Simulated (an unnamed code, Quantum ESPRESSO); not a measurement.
# Lattice dynamics of GaP (F-43m) in two programs

Wanted: phonon bands, density of states and zone-centre response of GaP (F-43m).

Main program and level: Quantum ESPRESSO 7.5; DFT LDA, scalar-relativistic, plane waves, JTH PAW pseudopotentials.

The experiments to compare with:

For GaP, zinc blende (literature value (Ref. 21), 300 K), “Temperature dependence of the optical phonon reflection band in GaP” (2021, arxiv:2105.06662) quotes earlier work: Raman mode (TO at Gamma) 367.3 cm⁻¹; infrared mode (TO at Gamma) 366.3 ± 0.3 cm⁻¹.

## Step 1: Set-up

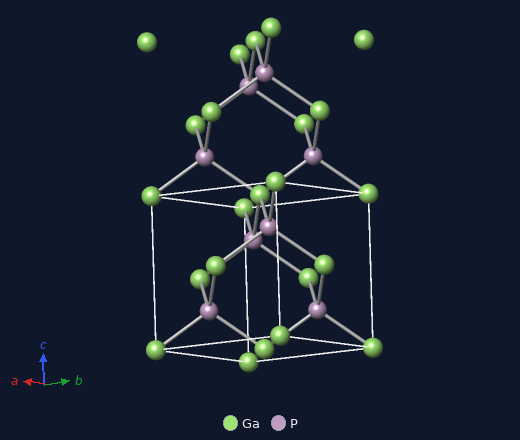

The starting structure, seen from a free direction (gallium green, phosphorus pink). 1×1×2 cells are drawn. This picture shows the conventional cell, with its axes. Bonds to atoms that aren't drawn are left out. Some periodic images of atoms are drawn too.

## Step 2: A first look

A cheap run with smearing and empty bands tells whether the crystal has a gap, which decides between fixed occupations and smearing later on.

probe.in reads:

```
&CONTROL
  calculation = 'scf'
  prefix      = 'x'
  outdir      = './tmp'
  pseudo_dir  = './pseudo'
  tprnfor     = .true.
  tstress     = .true.
  verbosity   = 'high'
/
&SYSTEM
  ibrav       = 2
  celldm(1)   = 10.29995224
  nat         = 2
  ntyp        = 2
  ecutwfc     = 50.0
  ecutrho     = 250.0
  occupations = 'smearing'
  smearing    = 'gaussian'
  degauss     = 0.01
/
&ELECTRONS
  conv_thr         = 1.0d-07
  mixing_beta      = 0.7
  electron_maxstep = 100
/
ATOMIC_SPECIES
 Ga     69.7230  Ga.upf
 P      30.9738  P.upf
ATOMIC_POSITIONS crystal
 Ga     0.000000000   0.000000000   0.000000000
 P      0.250000000   0.250000000   0.250000000
K_POINTS automatic
 6 6 6 0 0 0
```

Run with:

```sh
OMP_NUM_THREADS=1 mpirun -n 4 pw.x -nk 4 -in probe.in > probe.out
```

The program printed:

```text
[banners, grids, parts of the stress and lines that vanish by symmetry left out]
Program PWSCF v.7.5
     file Ga.upf: wavefunction(s)  0S 4P 0P 3D 0D renormalized
     file P.upf: wavefunction(s)  0S 0P renormalized
[...]
kinetic-energy cutoff     =      50.0000  Ry
     charge density cutoff     =     250.0000  Ry
     scf convergence threshold =      1.0E-07
[...]
Exchange-correlation= SLA PW NOGX NOGC
                           (   1   4   0   0   0   0   0)
[...]
24 Sym. Ops. (no inversion) found
[...]
(     0          1          0      )
                  (     0          0          1      )
[...]
(  0.0000000  1.0000000  0.0000000 )
                  (  0.0000000  0.0000000  1.0000000 )
[...]
(     1          0         -1      )
                  (     0          0         -1      )
[...]
(  0.0000000  1.0000000  0.0000000 )
[...]
(    -1          0          1      )
                  (    -1          0          0      )
[...]
(  0.0000000  0.0000000  1.0000000 )
                  (  0.0000000 -1.0000000  0.0000000 )
[...]
number of k points=    16  Gaussian smearing, width (Ry)=  0.0100
[...]
End of self-consistent calculation
[...]
the Fermi energy is     8.1616 ev
!    total energy              =    -325.69577936 Ry
[...]
convergence has been achieved in   6 iterations
[...]
atom    1 type  1   force =    -0.00000000    0.00000000   -0.00000000
     atom    2 type  2   force =     0.00000000   -0.00000000    0.00000000
[...]
Total force =     0.000000     Total SCF correction =     0.000000
[...]
total   stress  (Ry/bohr**3)                   (kbar)     P=      -29.23
[...]
XML data file, charge density, pseudopotentials, collected wavefunctions

   JOB DONE.
```

It took 3 s on 4 MPI ranks of Arm Neoverse V1, shared host; 11 s of CPU time.

This step gave:

| Quantity | Value |
| --- | --- |
| volume per atom | 20.24 Å³ |
| pressure | -2.923 GPa |
| gap on the k-mesh | 1.491 eV |

A gap of 1.5 eV opens on this mesh, so the crystal is taken as an insulator; the start stands at -2.9 GPa.

## Step 3: Relaxing the cell and atoms

The relaxation runs at a cutoff a fifth above that of the response, since stress converges more slowly with the basis than frequencies do. Forces and stress are brought to rest with tight thresholds.

relax.in reads:

```
&CONTROL
  calculation   = 'vc-relax'
  prefix        = 'x'
  outdir        = './tmp'
  pseudo_dir    = './pseudo'
  tprnfor       = .true.
  tstress       = .true.
  forc_conv_thr = 2.0d-05
  etot_conv_thr = 1.0d-07
  nstep         = 40
/
&SYSTEM
  ibrav       = 2
  celldm(1)   = 10.29995224
  nat         = 2
  ntyp        = 2
  ecutwfc     = 60
  ecutrho     = 300.0
  occupations = 'fixed'
  nbnd        = 11
/
&ELECTRONS
  conv_thr         = 1.0d-11
  mixing_beta      = 0.7
  electron_maxstep = 100
/
&IONS
/
&CELL
  press_conv_thr = 0.2
/
ATOMIC_SPECIES
 Ga     69.7230  Ga.upf
 P      30.9738  P.upf
ATOMIC_POSITIONS crystal
 Ga     0.000000000   0.000000000   0.000000000
 P      0.250000000   0.250000000   0.250000000
K_POINTS automatic
 8 8 8 0 0 0
```

Run with:

```sh
OMP_NUM_THREADS=1 mpirun -n 4 pw.x -nk 4 -in relax.in > relax.out
```

The program printed:

```text
[banners, grids, parts of the stress and lines that vanish by symmetry left out]
[banner, memory and clock lines left out]
Program PWSCF v.7.5

[...]
kinetic-energy cutoff     =      60.0000  Ry
     charge density cutoff     =     300.0000  Ry
     scf convergence threshold =      1.0E-11
[...]
energy convergence thresh.=      1.0E-07
     force convergence thresh. =      2.0E-05
     press convergence thresh. =      2.0E-01
     Exchange-correlation= SLA PW NOGX NOGC
                           (   1   4   0   0   0   0   0)
[...]
24 Sym. Ops. (no inversion) found
[...]
number of k points=    29
[...]
End of self-consistent calculation
[...]
highest occupied, lowest unoccupied level (ev):     7.2852    8.7750
!    total energy              =    -325.69717609 Ry
[...]
convergence has been achieved in   9 iterations
[...]
atom    1 type  1   force =    -0.00000000    0.00000000    0.00000000
     atom    2 type  2   force =    -0.00000000    0.00000000   -0.00000000
     Total force =     0.000000     Total SCF correction =     0.000000
[...]
total   stress  (Ry/bohr**3)                   (kbar)     P=      -27.47
[...]
number of bfgs steps    =   0
[...]
CELL_PARAMETERS (alat= 10.29995224)
[...]
ATOMIC_POSITIONS (crystal)
Ga               0.0000000000        0.0000000000        0.0000000000
P                0.2500000000        0.2500000000        0.2500000000
[...]
New effective cutoffs (rho, wfc):  302.00   60.55
[...]
End of self-consistent calculation
[...]
highest occupied, lowest unoccupied level (ev):     7.4699    8.9383
!    total energy              =    -325.69774331 Ry
[...]
convergence has been achieved in  15 iterations
[...]
atom    1 type  1   force =     0.00000000   -0.00000000   -0.00000000
     atom    2 type  2   force =     0.00000000    0.00000000   -0.00000000
     Total force =     0.000000     Total SCF correction =     0.000000
[...]
total   stress  (Ry/bohr**3)                   (kbar)     P=      -16.24
[...]
number of bfgs steps    =   1
[...]
CELL_PARAMETERS (alat= 10.29995224)
[...]
ATOMIC_POSITIONS (crystal)
Ga              -0.0000000000       -0.0000000000       -0.0000000000
P                0.2500000000        0.2500000000        0.2500000000
[...]
New effective cutoffs (rho, wfc):  306.05   61.36
[...]
End of self-consistent calculation
[...]
highest occupied, lowest unoccupied level (ev):     7.7374    9.1657
!    total energy              =    -325.69802215 Ry
[...]
convergence has been achieved in  18 iterations
[...]
atom    1 type  1   force =     0.00000000   -0.00000000    0.00000000
     atom    2 type  2   force =     0.00000000    0.00000000   -0.00000000
     Total force =     0.000000     Total SCF correction =     0.000000
[...]
total   stress  (Ry/bohr**3)                   (kbar)     P=        1.11
[...]
number of bfgs steps    =   2
[...]
CELL_PARAMETERS (alat= 10.29995224)
[...]
ATOMIC_POSITIONS (crystal)
[...]
New effective cutoffs (rho, wfc):  305.79   61.31
[...]
End of self-consistent calculation
[...]
highest occupied, lowest unoccupied level (ev):     7.7202    9.1512
!    total energy              =    -325.69802337 Ry
[...]
convergence has been achieved in  16 iterations
[...]
atom    1 type  1   force =     0.00000000    0.00000000    0.00000000
     atom    2 type  2   force =     0.00000000    0.00000000    0.00000000
     Total force =     0.000000     Total SCF correction =     0.000000
[...]
total   stress  (Ry/bohr**3)                   (kbar)     P=       -0.04
[...]
number of bfgs steps    =   3
[...]
small trust_radius: resetting bfgs history
[...]
CELL_PARAMETERS (alat= 10.29995224)
[...]
ATOMIC_POSITIONS (crystal)
[...]
New effective cutoffs (rho, wfc):  305.79   61.31
[...]
End of self-consistent calculation
[...]
highest occupied, lowest unoccupied level (ev):     7.7205    9.1514
!    total energy              =    -325.69802337 Ry
[...]
convergence has been achieved in   9 iterations
[...]
atom    1 type  1   force =     0.00000000    0.00000000   -0.00000000
     atom    2 type  2   force =     0.00000000   -0.00000000    0.00000000
     Total force =     0.000000     Total SCF correction =     0.000000
[...]
total   stress  (Ry/bohr**3)                   (kbar)     P=       -0.02
[...]
bfgs converged in   5 scf cycles and   4 bfgs steps
[...]
End of BFGS Geometry Optimization
     Final enthalpy           =    -325.6980233704 Ry
     File ./tmp/x.bfgs deleted, as requested
[...]
CELL_PARAMETERS (alat= 10.29995224)
[...]
ATOMIC_POSITIONS (crystal)
Ga              -0.0000000000       -0.0000000000       -0.0000000000
P                0.2500000000        0.2500000000        0.2500000000
[...]
Final scf calculation at the relaxed structure.
[...]
kinetic-energy cutoff     =      60.0000  Ry
     charge density cutoff     =     300.0000  Ry
     scf convergence threshold =      1.0E-13
[...]
press convergence thresh. =      2.0E-01
     Exchange-correlation= SLA PW NOGX NOGC
                           (   1   4   0   0   0   0   0)
[...]
24 Sym. Ops. (no inversion) found
[...]
number of k points=    29
[...]
End of self-consistent calculation
[...]
highest occupied, lowest unoccupied level (ev):     7.7205    9.1514
!    total energy              =    -325.69801838 Ry
[...]
convergence has been achieved in  11 iterations
[...]
atom    1 type  1   force =    -0.00000000    0.00000000   -0.00000000
     atom    2 type  2   force =    -0.00000000    0.00000000    0.00000000
     Total force =     0.000000     Total SCF correction =     0.000000
[...]
total   stress  (Ry/bohr**3)                   (kbar)     P=       -0.05
[...]
XML data file, charge density, pseudopotentials, collected wavefunctions
```

Wall time 33 s (4 MPI ranks).

Relaxation path:

```tsv
step	energy less that of the first step (eV)	largest force (eV/Å)	pressure (GPa)	volume (Å³)
1	0.0000	0.0000	-2.75	40.48
2	-0.0077	0.0000	-1.62	39.92
3	-0.0115	0.0000	0.11	39.13
4	-0.0115	0.0000	0.00	39.18
5	-0.0115	0.0000	0.00	39.18
6	-0.0115	0.0000	-0.01	39.18
```

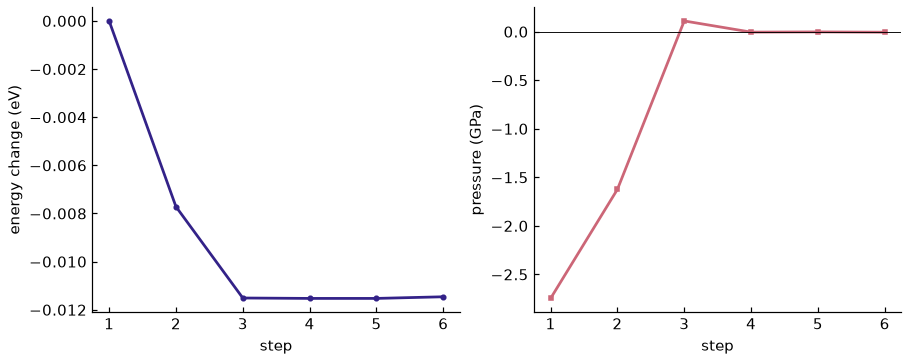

Energy and pressure along the relaxation.

```tsv
conventional cell, symmetrised	before	after	change
a (Å)	5.451	5.391	-1.1 %
b (Å)	5.451	5.391	-1.1 %
c (Å)	5.451	5.391	-1.1 %
volume (Å³/atom)	20.24	19.59	-3.2 %
```

The relaxed structure:

```
CELL_PARAMETERS angstrom
-2.69566 0.00000 2.69566
0.00000 2.69566 2.69566
-2.69566 2.69566 0.00000
ATOMIC_POSITIONS crystal
Ga 0.00000 0.00000 0.00000
P 0.25000 0.25000 0.25000
```

The last row of the table of steps is pw.x's closing run on a basis chosen anew for the final cell, so its energy can jump.

Read from the output:

| Quantity | Value |
| --- | --- |
| volume per atom | 19.59 Å³ |
| pressure | -0.005 GPa |
| gap on the k-mesh | 1.431 eV |

The volume changes by -3.2 % from the cell with which this run began.

## Step 4: Ground state

Perturbation theory inherits every error of the wavefunctions, so the threshold is set near the limit of the arithmetic. With a gap, occupations are fixed, which also allows the response to an electric field.

scf.in reads:

```
&CONTROL
  calculation = 'scf'
  prefix      = 'x'
  outdir      = './tmp'
  pseudo_dir  = './pseudo'
  tprnfor     = .true.
  tstress     = .true.
/
&SYSTEM
  ibrav       = 2
  celldm(1)   = 10.18811175
  nat         = 2
  ntyp        = 2
  ecutwfc     = 50.0
  ecutrho     = 250.0
  occupations = 'fixed'
  nbnd        = 11
/
&ELECTRONS
  conv_thr         = 1.0d-12
  mixing_beta      = 0.7
  electron_maxstep = 100
/
ATOMIC_SPECIES
 Ga     69.7230  Ga.upf
 P      30.9738  P.upf
ATOMIC_POSITIONS crystal
 Ga     0.000000000   0.000000000   0.000000000
 P      0.250000000   0.250000000   0.250000000
K_POINTS automatic
 8 8 8 0 0 0
```

Run with:

```sh
OMP_NUM_THREADS=1 mpirun -n 4 pw.x -nk 4 -in scf.in > scf.out
```

The program printed:

```text
[banners, grids, parts of the stress and lines that vanish by symmetry left out]
[banner, memory and clock lines left out]
Program PWSCF v.7.5

[...]
kinetic-energy cutoff     =      50.0000  Ry
     charge density cutoff     =     250.0000  Ry
     scf convergence threshold =      1.0E-12
[...]
Exchange-correlation= SLA PW NOGX NOGC
                           (   1   4   0   0   0   0   0)
[...]
24 Sym. Ops. (no inversion) found
[...]
number of k points=    29
[...]
End of self-consistent calculation
[...]
highest occupied, lowest unoccupied level (ev):     7.7206    9.1517
!    total energy              =    -325.69775527 Ry
[...]
convergence has been achieved in  11 iterations
[...]
atom    1 type  1   force =     0.00000000   -0.00000000   -0.00000000
     atom    2 type  2   force =     0.00000000   -0.00000000    0.00000000
     Total force =     0.000000     Total SCF correction =     0.000000
[...]
total   stress  (Ry/bohr**3)                   (kbar)     P=       -0.83
[...]
XML data file, charge density, pseudopotentials, collected wavefunctions
```

It took 5.5 s on 4 MPI ranks; 22 s of CPU time.

This step gave:

```yaml
pressure: -0.08300 GPa
```

The cell stands at -0.083 GPa, close enough for phonons.

[end of part 1 of 4]

[Host names and launcher messages were left out of these logs when they were recorded.]

[Logs are printed without paths, hosts, clocks, repeated set-up lines and the standing remarks that a program may print on its own settings, such as how far it seeks lower states.]

[Hosts, paths, dates, database ids (printed as entryN), source tags and the programs' standing remarks are cut or masked in the printed files.]
